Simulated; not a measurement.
## Electronic structure of HoBi in real space

Input

```
crystal:
  lattice:
    - [0.0, 3.114, 3.114]
    - [3.114, 0.0, 3.114]
    - [3.114, 3.114, 0.0]
  atoms:
    - { symbol: Bi, position: [0.5, 0.5, 0.5] }
    - { symbol: Ho, position: [0.0, 0.0, 0.0], spin: 4.0 }
hamiltonian:
  xc: pbesol
  pseudopotentials: { kind: paw }
  dispersion: d4
magnetization:
  spin_polarized: true
kpoints:
  mp_grid: { grid: [7, 7, 7] }
scf:
  occupations: { method: fermi_dirac, width: 0.05 }
output:
  forces: true
  stress: true
  write_density: true
  write_potential: true
  elf: true
  volumetric_format: npy
relax:
  f_tol: 0.01
  max_steps: 40
  cell: { stress_tol: 0.05 }
```

Run with:

```sh
dft run input.yaml --threads 2 --pin off --max-ram 5632MiB --backend cpu --events-out ev --progress --plain --runs-dir out
```

Below, planes, directions and counts refer to the conventional cell (a = 6.24 Å, b = 6.24 Å, c = 6.24 Å, α = 90.00°, β = 90.00°, γ = 90.00°).

The fields are those of the relaxed geometry.

Space group Fm-3m; the SCF solution may not be the lowest one; no Hubbard U on the f states and no spin–orbit coupling; spin-polarised.

Computed with an electronic-structure code Kohn-Sham DFT of a periodic cell, PBEsol with D4, built-in PAW.

Core electrons are frozen (PAW), and the valence fields are smoothed inside the atomic spheres.

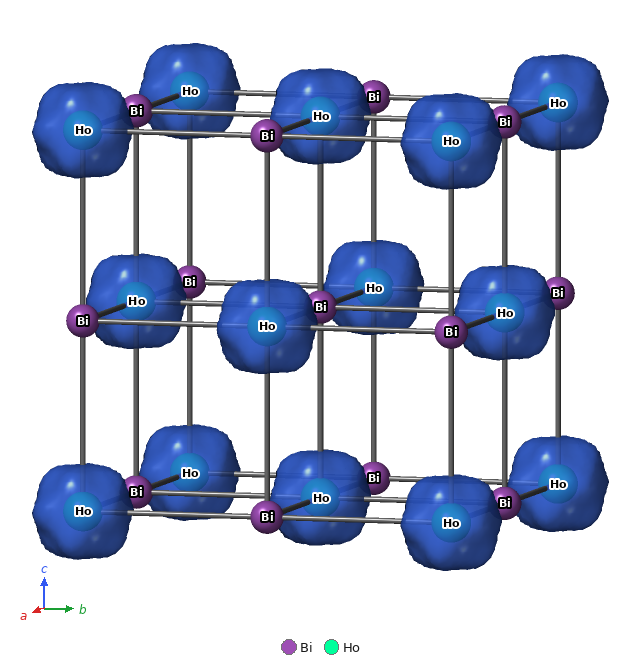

Figure 1. Isosurfaces of the spin density at +0.2 (blue) and −0.2 e/Å³ (red), seen slightly off an axis. Sticks mark near contacts.

**Which atoms carry the moments, and with what signs?**

The spin density sits on Ho: +3.6 μB (×4) in one cell of 8 atoms: parallel moments, as they must be, since the calculation's own cell holds one magnetic site. The cell of the calculation (2 atoms) carries 3.7 μB of net spin moment. Only one sign reaches the isovalue.

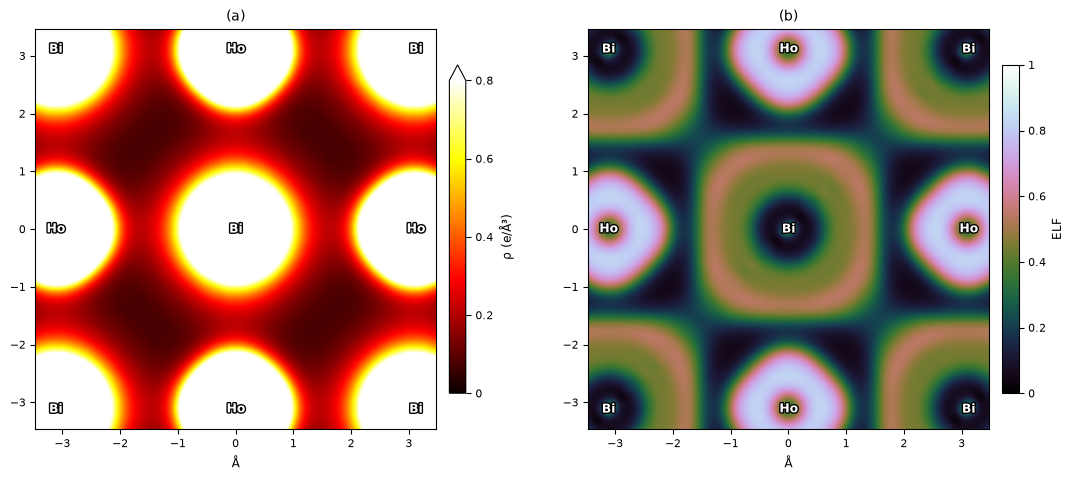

Figure 2. (a) valence charge density (pseudo); (b) electron localisation function on the (010) plane of the conventional cell.

**What do the fields say about this system?**

The plane passes through Bi and Ho nuclei. Ho–Bi (3.12 Å): ρ is about 0.22 e/Å³ halfway; the ELF peaks at about 0.50 in the valence shell of Bi, 1.3 Å from its nucleus, and drops to about 0.20 between the two atoms; no shared electron pair shows on this line. Between the atoms the lowest density in this plane is 0.07 e/Å³. The features right at Ho lie inside the PAW spheres, where the map follows smoothed inner orbitals and isn't to be read closely.

Run time: the PBEsol+D4 cell relaxation behind this (2 atoms in its input) took 9.8 s (wall time) on 2 threads of Arm Neoverse V2, with a peak memory of 0.38 GiB. The host was shared with other jobs. The program was a development build.
